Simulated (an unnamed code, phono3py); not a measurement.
# Heat carried by phonons in AlAs (F-43m), part 3 of 4

How well does the lattice of AlAs conduct heat?

What experiment has found for this phase:
- thermal conductivity 98 W/m/K near room temperature (given in “Combining the AFLOW GIBBS and Elastic Libraries to efficiently and robustly screen thermo-mechanical properties of solids”, 2017, arXiv:1611.05714)

unnamed code; DFT LDA, scalar-relativistic, plane waves, PAW; PAW set soft_1.

So far, κ at 300 K (relaxation time) (W/m/K): step 6 (third-order constants on small settings) 79.3. Also highest frequency (cm⁻¹): step 6 394. The relaxed cell has a = 5.629 Å (conventional setting).

## (7) Anharmonic force constants and conductivity, k-mesh 6×6×6, third order supercell 3×3×3

The supercell must be wider than twice the pair cutoff, and the number of displaced cells grows with the pairs inside it, which is where the cost lies.

File input.yaml:

```yaml
crystal:
  lattice:
    - [0.0, 2.814436708, 2.814436708]
    - [2.814436708, 0.0, 2.814436708]
    - [2.814436708, 2.814436708, 0.0]
  atoms:
    - { symbol: Al, position: [0.0, 0.0, 0.0] }
    - { symbol: As, position: [0.25, 0.25, 0.25] }
kpoints:
  mp_grid: { grid: [6, 6, 6] }
hamiltonian:
  xc: lda
  pseudopotentials: { kind: paw, paw: { folder: soft_1 }, xc_functional: pbe }
scf:
  occupations: { method: fixed }
  lower_state_search: "off"
output:
  eigenvalues: true
phonons:
  method: fd
  dielectric: true
  qmesh: [6, 6, 6]
  temperatures: { t_max: 1000, t_step: 50 }
  qpath:
    path:
      - [[0.0, 0.0, 0.0], [-0.5, -0.5, 0.0], [-0.375, -0.375, 0.25]]
      - [[-0.375, 0.0, 0.375], [0.0, 0.0, 0.0], [0.0, 0.0, 0.5], [-0.5, -0.25, 0.25], [-0.5, -0.5, 0.0]]
    npoints: 10
  third_order: { supercell: [3, 3, 3], pair_cutoff: 4.13 }
  lattice_thermal_conductivity:
    qmesh: [19, 19, 19]
    temperatures: [50.0, 100.0, 150.0, 200.0, 300.0, 400.0, 500.0, 600.0, 800.0]
    isotope_mass_variance: [{ species: Al, variance: 0.0 }, { species: As, variance: 0.0 }]
```

Run with:

```console
> dft run input.yaml --threads 8 --pin off --max-ram 19456MiB --backend cpu --events-out ev --progress --plain --runs-dir out
```

Numbers of over 12 decimals in the logs are rounded to 6 here.

Output:

```text
[...]
Warning: phonons.third_order: as it is cut ahead of every solve, the batch solves 77 displaced supercells where 61 would do. It runs under 24 of the 648 operations that the crystal's space group holds on the batch's supercell: the run's FFT boxes carry no more. The force constants lose no accuracy. For the smaller batch, try basis.xc_grid above 1 where it is 1, a denser FFT box (accuracy: high where it is lower, or a larger basis.ecutrho_ratio), or the same crystal shifted so that one of its atoms lies at the cell's origin: each can bring back operations that the batch needs, and none is sure to; [rest of the remark cut]
[...]
Crystal: 12 atoms, lattice volume = 267.520 Å³
Basis set: ecut = 420 eV, 5227 PW (Γ), FFT grids on a1, −a1+a2+a3, −a1+a3
Bands: 66, of which v1, the nominal top of the filled ones, is band 54 counted from 1 (53 counted from 0)
Symmetry: 12 space group operations
k-points: 16 of 36 (time reversal used)
[...]
SCF iter   1: F=—  HF=-31724.895970 eV  |F-HF|=—  |Δ(HF+E_count)|=         —  Δρ=1.06e-7  dr2=1.53e-11  ethr=1.00e-12  ⟨swp⟩=3.0  Hψ=2699  notcnv=0
[...]
SCF iter   2: F=-31724.895970 eV  HF=-31724.895970 eV  |F-HF|=3.64e-12  |Δ(HF+E_count)|=  1.46e-11  Δρ=5.60e-8  dr2=3.72e-12  ethr=1.00e-12  ⟨swp⟩=3.4  Hψ=2862  notcnv=0
SCF 1 converged in 2 iterations: F = -31724.895970 eV  dr2 = 3.72e-12
[...]
Crystal: 2 atoms, lattice volume = 44.587 Å³
Basis set: ecut = 420 eV, 893 PW (Γ), exchange–correlation on 54×54×54 points (8 copies of the dense FFT grid, shifted against one another)
Bands: 13, of which v1, the nominal top of the filled ones, is band 9 counted from 1 (8 counted from 0)
Symmetry: 24 space group operations
k-points: 46 of 216 (irreducible under 4 space group operations, time reversal used)
[...]
SCF iter   3: F=-5287.482662 eV  HF=-5287.482662 eV  |F-HF|=2.73e-11  |Δ(HF+E_count)|=  4.91e-11  Δρ=2.86e-7  dr2=4.30e-11  ethr=1.00e-12  ⟨swp⟩=3.9  Hψ=2716  notcnv=0
SCF 2 converged in 3 iterations: F = -5287.482662 eV  dr2 = 4.30e-11
[...]
NSCF: frozen V_eff on 2 k-points
[...]
Bands: 10, of which v1, the nominal top of the filled ones, is band 9 counted from 1 (8 counted from 0)
k-points: 60
[...]
Eigensolver: Dense (60 Hₖ)
SCF iter   1: F=—  HF=-5287.494858 eV  |F-HF|=—  |Δ(HF+E_count)|=         —  Δρ=3.47e-4  dr2=8.75e-5  ethr=1.00e-1
[...]
SCF iter   4: F=-5287.494830 eV  HF=-5287.494830 eV  |F-HF|=2.18e-9  |Δ(HF+E_count)|=   1.08e-7  Δρ=6.82e-6  dr2=1.38e-8  ethr=4.75e-9
SCF 1 converged in 4 iterations: F = -5287.494830 eV  dr2 = 1.38e-8
[...]
Symmetry: 2 space group operations
[...]
SCF iter   7: F=-31724.895935 eV  HF=-31724.895935 eV  |F-HF|=1.46e-11  |Δ(HF+E_count)|=  1.46e-11  Δρ=3.32e-8  dr2=5.07e-12  ethr=1.00e-12  ⟨swp⟩=5.0  Hψ=4422  notcnv=0
SCF 2 converged in 7 iterations: F = -31724.895935 eV  dr2 = 5.07e-12
[...]
SCF iter   3: F=-31724.895935 eV  HF=-31724.895935 eV  |F-HF|=1.09e-11  |Δ(HF+E_count)|=  3.64e-12  Δρ=1.40e-8  dr2=6.54e-13  ethr=1.00e-12  ⟨swp⟩=4.4  Hψ=4266  notcnv=0
SCF 3 converged in 3 iterations: F = -31724.895935 eV  dr2 = 6.54e-13
Symmetry: 1 space group operations
k-points: 20 of 36 (time reversal used)
[...]
SCF iter   7: F=-31724.895940 eV  HF=-31724.895940 eV  |F-HF|=7.28e-12  |Δ(HF+E_count)|=  1.82e-11  Δρ=3.68e-8  dr2=5.69e-12  ethr=1.00e-12  ⟨swp⟩=5.0  Hψ=5511  notcnv=0
SCF 4 converged in 7 iterations: F = -31724.895940 eV  dr2 = 5.69e-12
[...]
SCF iter   3: F=-31724.895940 eV  HF=-31724.895940 eV  |F-HF|=7.28e-12  |Δ(HF+E_count)|=  2.18e-11  Δρ=1.62e-8  dr2=6.61e-13  ethr=1.00e-12  ⟨swp⟩=4.5  Hψ=5462  notcnv=0
SCF 5 converged in 3 iterations: F = -31724.895940 eV  dr2 = 6.61e-13
[...]
SCF iter   7: F=-31724.895936 eV  HF=-31724.895936 eV  |F-HF|=7.28e-12  |Δ(HF+E_count)|=  3.64e-12  Δρ=3.02e-8  dr2=3.81e-12  ethr=1.00e-12  ⟨swp⟩=5.0  Hψ=4464  notcnv=0
SCF 6 converged in 7 iterations: F = -31724.895936 eV  dr2 = 3.81e-12
[...]
SCF iter   3: F=-31724.895936 eV  HF=-31724.895936 eV  |F-HF|=7.28e-12  |Δ(HF+E_count)|=  4.37e-11  Δρ=1.99e-8  dr2=6.16e-13  ethr=1.00e-12  ⟨swp⟩=4.8  Hψ=4526  notcnv=0
SCF 7 converged in 3 iterations: F = -31724.895936 eV  dr2 = 6.16e-13
[...]
SCF iter   7: F=-31724.895938 eV  HF=-31724.895938 eV  |F-HF|=3.64e-12  |Δ(HF+E_count)|=  1.46e-11  Δρ=2.86e-8  dr2=3.44e-12  ethr=1.00e-12  ⟨swp⟩=5.0  Hψ=5446  notcnv=0
SCF 8 converged in 7 iterations: F = -31724.895938 eV  dr2 = 3.44e-12
[...]
SCF iter   3: F=-31724.895938 eV  HF=-31724.895938 eV  |F-HF|=1.46e-11  |Δ(HF+E_count)|=  3.27e-11  Δρ=2.24e-8  dr2=1.00e-12  ethr=1.00e-12  ⟨swp⟩=4.8  Hψ=5505  notcnv=0
SCF 9 converged in 3 iterations: F = -31724.895938 eV  dr2 = 1.00e-12
Basis set: ecut = 420 eV, 5221 PW (Γ), FFT grids on a1, a2, −3a1−3a2+a3
[...]
SCF iter   6: F=—  HF=-142762.022186 eV  |F-HF|=—  |Δ(HF+E_count)|=   2.83e-8  Δρ=1.08e-6  dr2=1.85e-8  ethr=3.37e-11  ⟨swp⟩=2.0  Hψ=3950  notcnv=0  defer=370
SCF iter   7: F=-142762.022186 eV  HF=-142762.022186 eV  |F-HF|=1.46e-10  |Δ(HF+E_count)|=   1.78e-9  Δρ=2.40e-7  dr2=9.72e-10  ethr=1.00e-12  ⟨swp⟩=3.0  Hψ=9134  notcnv=0
SCF 162 converged in 7 iterations: F = -142762.022186 eV  dr2 = 9.72e-10
[...]
SCF iter   8: F=-142762.022022 eV  HF=-142762.022022 eV  |F-HF|=2.91e-11  |Δ(HF+E_count)|=  8.73e-11  Δρ=6.42e-8  dr2=9.30e-11  ethr=1.00e-12  ⟨swp⟩=4.0  Hψ=7428  notcnv=0
SCF 163 converged in 8 iterations: F = -142762.022022 eV  dr2 = 9.30e-11
[...]
SCF iter   7: F=-142762.022090 eV  HF=-142762.022090 eV  |F-HF|=1.75e-10  |Δ(HF+E_count)|=   2.50e-9  Δρ=2.22e-7  dr2=8.28e-10  ethr=1.00e-12  ⟨swp⟩=3.0  Hψ=8805  notcnv=0
SCF 164 converged in 7 iterations: F = -142762.022090 eV  dr2 = 8.28e-10
[...]
SCF iter   8: F=-142762.022119 eV  HF=-142762.022119 eV  |F-HF|=2.91e-11  |Δ(HF+E_count)|=  5.82e-11  Δρ=6.27e-8  dr2=8.19e-11  ethr=1.00e-12  ⟨swp⟩=4.0  Hψ=7411  notcnv=0
SCF 165 converged in 8 iterations: F = -142762.022119 eV  dr2 = 8.19e-11
[...]
SCF iter   7: F=-142762.022205 eV  HF=-142762.022205 eV  |F-HF|=1.75e-10  |Δ(HF+E_count)|=   2.42e-9  Δρ=2.18e-7  dr2=8.12e-10  ethr=1.00e-12  ⟨swp⟩=3.0  Hψ=9111  notcnv=0
SCF 166 converged in 7 iterations: F = -142762.022205 eV  dr2 = 8.12e-10
[...]
SCF iter   8: F=-142762.022000 eV  HF=-142762.022000 eV  |F-HF|=1.75e-10  |Δ(HF+E_count)|=  1.16e-10  Δρ=6.47e-8  dr2=9.22e-11  ethr=1.00e-12  ⟨swp⟩=4.0  Hψ=7410  notcnv=0
SCF 167 converged in 8 iterations: F = -142762.022000 eV  dr2 = 9.22e-11
SCF converged after 2 iterations
Free energy (F): -31724.895970 eV
[...]
Internal energy: -31724.895970 eV  (E = F + TS)
E sigma→0 (E₀):  -31724.895970 eV
Fermi energy:    6.050834 eV
[...]
--- Band table (eV; the first three rows and the last of 16) ---
  k-point 0: bands = [... 50 lower, 5.3817, 6.0508, 6.0508, 6.0508, 7.3695, 8.0325, 8.2614, 8.3616, ... 8 higher]
  k-point 1: bands = [... 50 lower, 5.2543, 5.3817, 5.3817, 5.7100, 7.9535, 8.3616, 8.5624, 8.9585, ... 8 higher]
  k-point 2: bands = [... 50 lower, 5.7851, 5.7851, 5.7851, 5.7851, 8.0460, 8.0460, 8.1305, 8.1305, ... 8 higher]
  k-point 15: bands = [... 50 lower, 4.3723, 4.3723, 4.7714, 4.7714, 8.9585, 8.9585, 9.1442, 9.1442, ... 8 higher]
[...]
ASR residual: 2.869e-4 → 0.000e0 eV/Å²; symmetrization residual: 4.877e-5 eV/Å²
  largest component of a force at the reference: 2.4e-6 eV/Å
  ASR residual per site (eV/Å²): 2.87e-4 8.04e-5
  Γ frequencies (cm⁻¹): 0.00 0.00 0.00 358.55 358.55 358.55
[...]
ε∞ (high-frequency dielectric tensor):
        9.438149     0.000000    -0.000000
        0.000000     9.438149     0.000000
       -0.000000     0.000000     9.438149
[...]
Born effective charges Z* (e; rows j = field, columns β = displacement):
    site 0:
         2.14805   -0.00000    0.00000
        -0.00000    2.14805   -0.00000
        -0.00000    0.00000    2.14805
    site 1:
        -2.14805    0.00000   -0.00000
         0.00000   -2.14805    0.00000
         0.00000   -0.00000   -2.14805
  Z* charge neutrality: 9.034e-5 e pre-enforcement
[...]
optical modes at Γ without the LO–TO term, one row a degenerate level:
      ω (cm⁻¹)  modes    IR ((D/Å)²/amu)
        358.55      3            16.0985
  optical modes at Γ + LO–TO along q̂ = [1.0000, 0.0000, 0.0000]:
      ω (cm⁻¹)  modes    IR ((D/Å)²/amu)
        358.55      2            10.7324
        394.66      1             5.3662
  optical modes at Γ + LO–TO along q̂ = [0.0000, 1.0000, 0.0000]:
      ω (cm⁻¹)  modes    IR ((D/Å)²/amu)
        358.55      2            10.7324
        394.66      1             5.3662
  optical modes at Γ + LO–TO along q̂ = [0.0000, 0.0000, 1.0000]:
      ω (cm⁻¹)  modes    IR ((D/Å)²/amu)
        358.55      2            10.7324
        394.66      1             5.3662
--- Phonons (by wavevector): 16 wavevectors in 10 supercells ---
[...]
joined force constants: q→R imaginary residual 5.74e-19
[...]
50.00         1032.1559       1064.0963           9          converged          5.778e-1
      100.00          304.0866        298.8959           8          converged          5.895e-1
      150.00          171.4147        167.5684           8          converged          6.019e-1
      200.00          120.9106        118.1451           8          converged          6.652e-1
      300.00           77.3382         75.6098           8          converged          6.303e-1
      400.00           57.2420         55.9859           8          converged          6.160e-1
      500.00           45.5344         44.5460           8          converged          6.125e-1
      600.00           37.8368         37.0210           8          converged          6.111e-1
      800.00           28.3075         27.7016           8          converged          6.099e-1
```

The job ended after 32 min (8 threads of Arm Neoverse V2, shared host; peak memory 12 GiB; 4.1 h of CPU time).

Numbers from this step:

```yaml
gamma_frequencies: 0, 0, 0, 358.6, 358.6, 358.6 cm⁻¹ (negative: imaginary)
zero_point_energy: 0.08799 eV/cell
highest_frequency: 395 cm⁻¹
kappa_at_300_k_relaxation_time: 77.34 W/m/K
kappa_at_300_k_full_solution: 75.61 W/m/K
mean_free_path_at_half_of_kappa: 247 nm
share_of_kappa_above_the_three_lowest_branches: 0.046
third_order_blocks: 266
periodic_aliases_dropped: 24
largest_relative_sum_rule_correction: 0.2631
displaced_cells_third_order: 92
```

LO-TO term included. The phonon branches at the labelled points (cm⁻¹):

| point | branch 1 | branch 2 | branch 3 | branch 4 | branch 5 | branch 6 |
| --- | --- | --- | --- | --- | --- | --- |
| Γ | 0 | 0 | 0 | 359 | 359 | 395 |
| X | 95 | 95 | 212 | 331 | 331 | 390 |
| U | 94 | 135 | 200 | 332 | 333 | 362 |
| jump to K | 94 | 135 | 200 | 332 | 333 | 362 |
| Γ | 0 | 0 | 0 | 359 | 359 | 395 |
| L | 70 | 70 | 209 | 348 | 348 | 368 |
| W | 124 | 131 | 194 | 336 | 337 | 341 |
| X | 95 | 95 | 212 | 331 | 331 | 390 |

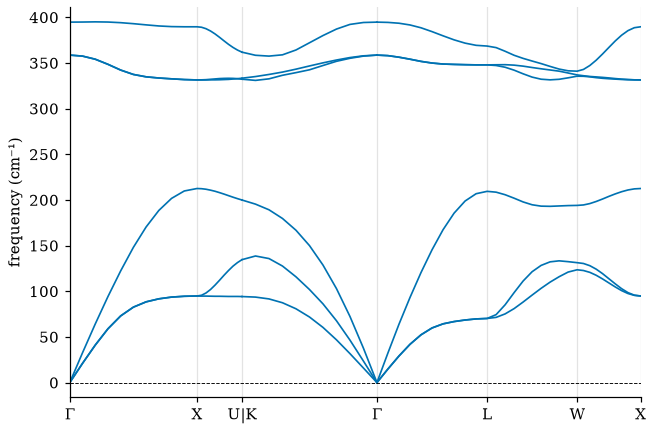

Phonon branches along the path.

W/m/K. Kappa, by row:

| T (K) | RTA xx | RTA yy | RTA zz | full xx | full yy | full zz | coherence part xx | coherence part yy | coherence part zz | ending | iterations | least Ritz value |
| --- | --- | --- | --- | --- | --- | --- | --- | --- | --- | --- | --- | --- |
| 50 | 1032 | 1032 | 1032 | 1064 | 1064 | 1064 | 0.004852 | 0.004852 | 0.004852 | converged | 9 | 0.578 |
| 100 | 304.1 | 304.1 | 304.1 | 298.9 | 298.9 | 298.9 | 0.0263 | 0.0263 | 0.0263 | converged | 8 | 0.589 |
| 150 | 171.4 | 171.4 | 171.4 | 167.6 | 167.6 | 167.6 | 0.05029 | 0.05029 | 0.05029 | converged | 8 | 0.602 |
| 200 | 120.9 | 120.9 | 120.9 | 118.1 | 118.1 | 118.1 | 0.06886 | 0.06886 | 0.06886 | converged | 8 | 0.665 |
| 300 | 77.34 | 77.34 | 77.34 | 75.61 | 75.61 | 75.61 | 0.08799 | 0.08799 | 0.08799 | converged | 8 | 0.63 |
| 400 | 57.24 | 57.24 | 57.24 | 55.99 | 55.99 | 55.99 | 0.09309 | 0.09309 | 0.09309 | converged | 8 | 0.616 |
| 500 | 45.53 | 45.53 | 45.53 | 44.55 | 44.55 | 44.55 | 0.09279 | 0.09279 | 0.09279 | converged | 8 | 0.613 |
| 600 | 37.84 | 37.84 | 37.84 | 37.02 | 37.02 | 37.02 | 0.09091 | 0.09091 | 0.09091 | converged | 8 | 0.611 |
| 800 | 28.31 | 28.31 | 28.31 | 27.7 | 27.7 | 27.7 | 0.0871 | 0.0871 | 0.0871 | converged | 8 | 0.61 |

The lattice thermal conductivity by temperature:

| temperature (K) | RTA xx (W/m/K) | full xx (W/m/K) |
| --- | --- | --- |
| 50 | 1032 | 1064 |
| 100 | 304 | 299 |
| 150 | 171 | 168 |
| 200 | 121 | 118 |
| 300 | 77.3 | 75.6 |
| 400 | 57.2 | 56.0 |
| 500 | 45.5 | 44.5 |
| 600 | 37.8 | 37.0 |
| 800 | 28.3 | 27.7 |

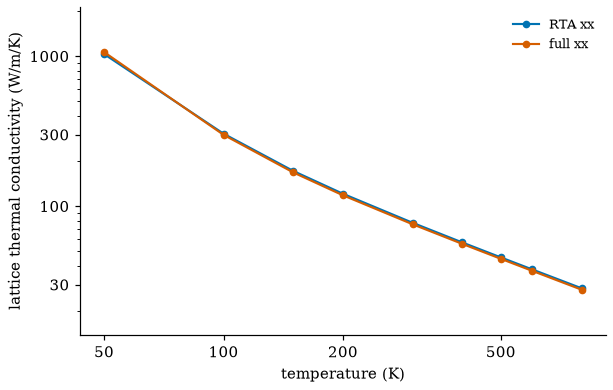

Lattice thermal conductivity against temperature.

The modes has structure finer than the step of the table below, so its rows give means over 50 cm⁻¹, whole bins alone (the curve runs from -10 to 417 cm⁻¹). Peaks (cm⁻¹: height): Al 94.7: 0.0119, 336.3: 0.0819; As 94.7: 0.0339, 194.0: 0.0387, 336.3: 0.0252.

Phonopy on the run's constants, 17x17x17 mesh, Gaussian sigma 3.0 cm⁻¹. The modes by wavenumber; means over each step; values in 1/cm⁻¹/cell:

| wavenumber (cm⁻¹) | Al | As |
| --- | --- | --- |
| 50 | 0.00164 | 0.00469 |
| 100 | 0.00770 | 0.0221 |
| 150 | 0.00195 | 0.00757 |
| 200 | 6.9e-4 | 0.0136 |
| 250 | 0 | 0 |
| 300 | 1.0e-4 | 2.8e-5 |
| 350 | 0.0430 | 0.0111 |

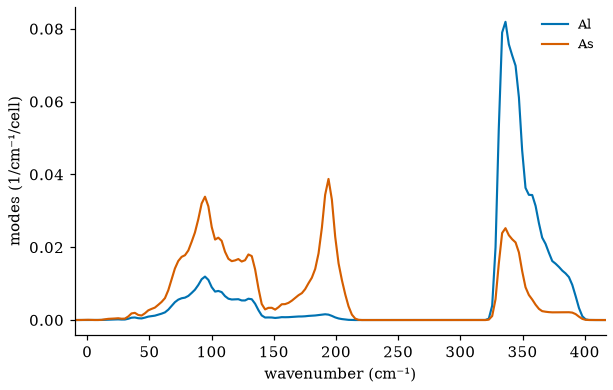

Modes against wavenumber.

Distinct triplets, nearest first. Third order norms, by row:

| sites | side 1 (Å) | side 2 (Å) | side 3 (Å) | norm of the 27 components (eV/Å³) |
| --- | --- | --- | --- | --- |
| Al-Al-Al | 0 | 0 | 0 | 63.91 |
| As-As-As | 0 | 0 | 0 | 66.49 |
| Al-As-As | 0 | 2.44 | 2.44 | 26.52 |
| Al-As-Al | 0 | 2.44 | 2.44 | 26.83 |
| Al-Al-As | 2.44 | 2.44 | 3.98 | 0.699 |
| Al-As-As | 2.44 | 2.44 | 3.98 | 0.363 |
| Al-Al-Al | 0 | 3.98 | 3.98 | 0.617 |
| Al-Al-Al | 3.98 | 3.98 | 3.98 | 0.193 |
| Al-Al-Al | 3.98 | 3.98 | 3.98 | 0.059 |
| As-As-As | 0 | 3.98 | 3.98 | 0.614 |
| As-As-As | 3.98 | 3.98 | 3.98 | 0.084 |
| As-As-As | 3.98 | 3.98 | 3.98 | 0.132 |

Born charge (rows field, columns displacement) (e), principal values of the symmetric part by kind of site:

| atom | atoms with these values | low | middle | high | mean |
| --- | --- | --- | --- | --- | --- |
| Al1 | 1 | 2.15 | 2.15 | 2.15 | 2.15 |
| As2 | 1 | -2.15 | -2.15 | -2.15 | -2.15 |

In full for As2:

```
-2.15  0.00  0.00
 0.00 -2.15  0.00
 0.00  0.00 -2.15
```

RTA, 300 K. Kappa by branch, by row:

| branch (by rank) | mean frequency (THz) | mean rms speed (km/s) | median lifetime (ps) | share of kappa |
| --- | --- | --- | --- | --- |
| 1 | 2.62 | 1.53 | 40 | 0.272 |
| 2 | 3.2 | 2.12 | 40.2 | 0.401 |
| 3 | 5.35 | 1.99 | 5.68 | 0.281 |
| 4 | 10.13 | 0.51 | 20.9 | 0.008 |
| 5 | 10.25 | 0.58 | 25 | 0.012 |
| 6 | 11.01 | 1.26 | 11.4 | 0.026 |

Table of spectral kappa at 300 K by frequency; read off at these points; values in W/m/K/THz:

| frequency (THz) | relaxation time (W/m/K/THz) | full solution (W/m/K/THz) |
| --- | --- | --- |
| 0.10 | 0 | 0 |
| 0.70 | 8.73 | 8.70 |
| 1.10 | 33.3 | 33.1 |
| 1.50 | 29.8 | 29.8 |
| 2.10 | 18.6 | 17.7 |
| 2.30 | 23.4 | 22.4 |
| 2.70 | 23.2 | 22.5 |
| 2.90 | 16.4 | 16.1 |
| 3.50 | 28.0 | 27.3 |
| 4.30 | 2.60 | 2.48 |
| 4.90 | 1.60 | 1.40 |
| 5.70 | 1.06 | 0.0844 |
| 6.30 | 0.0231 | 0.0106 |
| 7.10 | 0 | 0 |
| 7.70 | 0 | 0 |
| 8.50 | 0 | 0 |
| 9.10 | 0 | 0 |
| 9.90 | 0.225 | 0.382 |
| 10.50 | 2.78 | 2.86 |
| 11.30 | 0.734 | 0.779 |
| 11.90 | 0.00119 | 0.00278 |

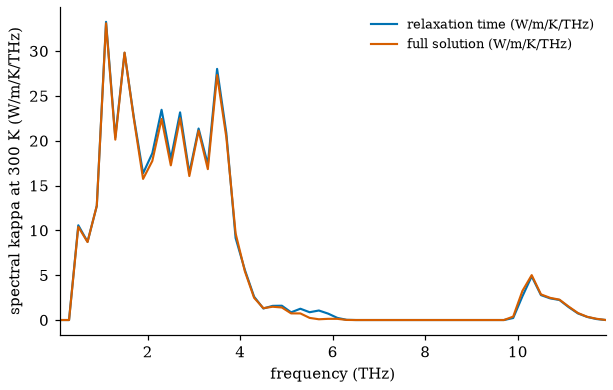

Spectral kappa at 300 K, plotted against frequency.

Relaxation-time solution. The share of κ carried by shorter paths by mean free path:

| mean free path (nm) | 50 K | 300 K | 800 K |
| --- | --- | --- | --- |
| 1.47 | 0 | 0 | 0.001 |
| 3.16 | 0 | 0 | 0.008 |
| 10 | 0 | 0.01 | 0.056 |
| 21.5 | 0 | 0.036 | 0.135 |
| 68.1 | 0 | 0.163 | 0.467 |
| 147 | 0.001 | 0.395 | 0.648 |
| 464 | 0.004 | 0.655 | 0.879 |
| 1000 | 0.058 | 0.835 | 0.973 |
| 3160 | 0.253 | 0.969 | 1 |
| 6810 | 0.353 | 1 | 1 |
| 21500 | 0.554 | 1 | 1 |
| 46400 | 0.756 | 1 | 1 |
| 1.5e5 | 0.835 | 1 | 1 |
| 3.2e5 | 1 | 1 | 1 |

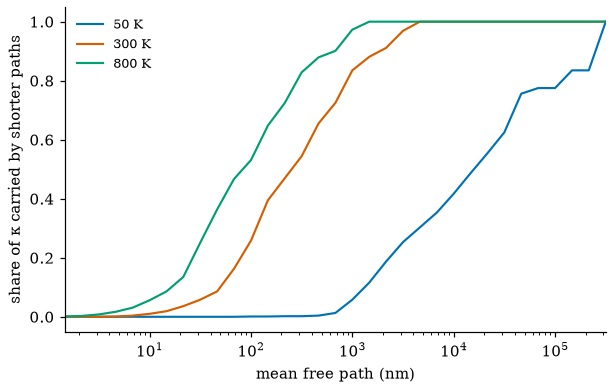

Share of κ carried by shorter paths, plotted against mean free path.

(Part 3 of 4 ends here.)

[Logs are printed without paths, hosts, clocks, repeated set-up lines and the standing remarks that a program may print on its own settings, such as how far it seeks lower states.]

[Hosts, paths, dates, database ids (printed as entryN), source tags and the programs' standing remarks are cut or masked in the printed files.]

[A step with changed settings may run another functional than the one named; its input shows which.]
